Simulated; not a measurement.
**KRu: from a guess to a relaxed structure**

The task: take a trial cell of KRu to zero force and stress.

Program: an electronic-structure code. Level of theory: DFT PBE, scalar-relativistic, plane waves, PAW. These are calculated values, not measurements.

**1. The starting structure**

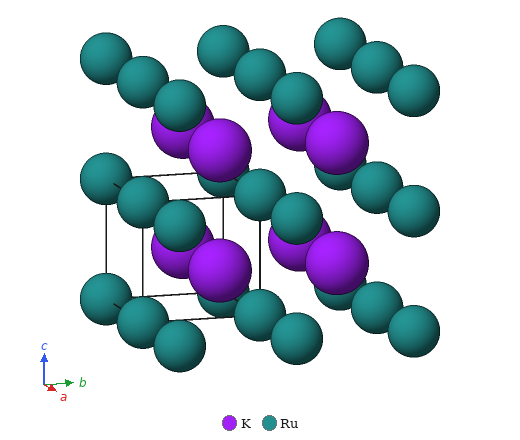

The starting structure, seen slightly off an axis (potassium purple, ruthenium teal). 2×2×2 cells are drawn. Atoms on the faces are drawn again on the opposite ones.

Coordinates:

```xyz
2
Lattice="3.6737 0.0000 0.0000 0.0000 3.6737 0.0000 0.0000 0.0000 3.6737" Properties=species:S:1:pos:R:3 pbc="T T T"
K     1.8368    1.8368    1.8368
Ru    0.0000    0.0000    0.0000
```

Recipe of the guess: species swapped into a database cell of TbAu (Pm-3m, No. 221), with K on the Tb sites and Ru on the Au sites. Its size is a rough estimate.

**2. A first look at the guess**

The input, input.yaml:

```yaml
crystal:
  lattice:
    - [3.67366116, 0.0, 0.0]
    - [0.0, 3.67366116, 0.0]
    - [0.0, 0.0, 3.67366116]
  atoms:
    - { symbol: K, position: [0.5, 0.5, 0.5] }
    - { symbol: Ru, position: [0.0, 0.0, 0.0] }
basis:
  ecutwfc: 420
kpoints:
  mp_grid: { grid: [6, 6, 6] }
hamiltonian:
  xc: pbe
scf:
  occupations: { method: gaussian, width: 0.1 }
  lower_state_search: "off"
output:
  forces: true
  stress: true
  eigenvalues: true
```

Started as:

```bash
$ dft run input.yaml --threads 1 --pin off --max-ram 2048MiB --backend cpu --events-out ev --progress --plain --runs-dir out
```

What it wrote, cut to the lines that bear on the results:

```text
[...]
SCF converged after 7 iterations
Free energy (F): -7412.074895 eV
[...]
E sigma→0 (E₀):  -7412.051551 eV
Entropy (-TS):   -0.046689 eV (-23.345 meV/atom)
Fermi energy:    8.858939 eV
[...]
--- Forces (eV/Å), atoms counted from 1 ---
  atom   1  K      0.00000000     0.00000000    -0.00000000
  atom   2  Ru    -0.00000000     0.00000000     0.00000000
[...]
--- Stress (GPa, compression-positive) ---
       -0.794357      -0.000000       0.000000
        0.000000      -0.794357       0.000000
        0.000000       0.000000      -0.794357
  P = ⅓ Tr σ = -0.7944 GPa (-7.944 kbar)
--- Band table (eV; the first three rows and the last of 20) ---
  k-point 0: bands = ["-62.2577", "-32.3078", "-32.3078", "-32.3078", "-20.6326", "-4.0326", "-4.0326", "-4.0326", "5.7228", "7.4253", "7.4253", "8.9695", "8.9695", "8.9695", "15.0322", "15.0322", "17.5620"]
[...]
```

It took 1.1 s on 1 thread of Arm Neoverse V2, shared host; peak memory 0.35 GiB.

From the probe: pressure -0.8 GPa, largest force 0.00 eV/Å, gap on this mesh none (metal). The coarse relaxation is skipped.

**3. Spin check on a coarse mesh**

Edit input.yaml of step 2 so:

```diff
@@ -7,3 +7,3 @@
     - { symbol: K, position: [0.5, 0.5, 0.5] }
-    - { symbol: Ru, position: [0.0, 0.0, 0.0] }
+    - { symbol: Ru, position: [0.0, 0.0, 0.0], spin: 1.0 }
 basis:
@@ -21 +21,4 @@
   eigenvalues: true
+  populations: true
+magnetization:
+  spin_polarized: true
```

Started as:

```bash
$ dft run input.yaml --threads 1 --pin off --max-ram 2048MiB --backend cpu --events-out ev --progress --plain --runs-dir out
```

What it wrote, cut to the lines that bear on the results:

```text
[...]
SCF converged after 14 iterations
Magnetization: 2.1174 μB (13.5587 up, 11.4413 down)
Absolute magnetization: 2.1455 μB (∫|ρ↑−ρ↓|, with the PAW one-centre terms)
Spin contamination: 0.0221 ħ² per cell (⟨S²⟩ above its minimum at these occupations)
Per-site moments (μB) at R_I (Å): [(0.00988613240694088, 1.3123621044006863), (1.9681589725298232, 1.3123621044006863)]
Free energy (F): -7412.379934 eV
[...]
  P = ⅓ Tr σ = 1.5978 GPa (15.978 kbar)
--- Band table (eV; the first three rows and the last of 40) ---
  k-point 0 ↑: bands = ["-63.0699", "-33.1492", "-33.1492", "-33.1492", "-20.5959", "-3.9966", "-3.9966", "-3.9966", "5.5150", "6.8568", "6.8568", "8.1583", "8.1583", "8.1583", "14.9548", "14.9548", "17.3133"]
[...]
--- Löwdin populations: 2 sites ---
  site symbol       q [e]    m [muB]
     0      K      8.4731     0.0136
     1     Ru     16.3765     2.1169
  spilling = 0.006017 (of n_electrons = 25.000000)
```

Run time: 3.5 s. Hardware: 1 thread of Arm Neoverse V2, shared host; peak memory 0.35 GiB.

Site by site:

```tsv
atom	moment in the atom's sphere (μB)	Löwdin electrons
K1	0.01	8.47
Ru2	1.97	16.38
```

The Löwdin counts miss 0.15 of the 25 electrons, which the atomic orbitals do not span, so they are no charges.

The same cell is solved with trial moments on Ru. The largest site moment that stays is 1.97 μB and the cell's total 2.12 μB. The workflow keeps spin only above 0.25 μB on a site, so spin is kept from here on.

[end of part 1 of 4]
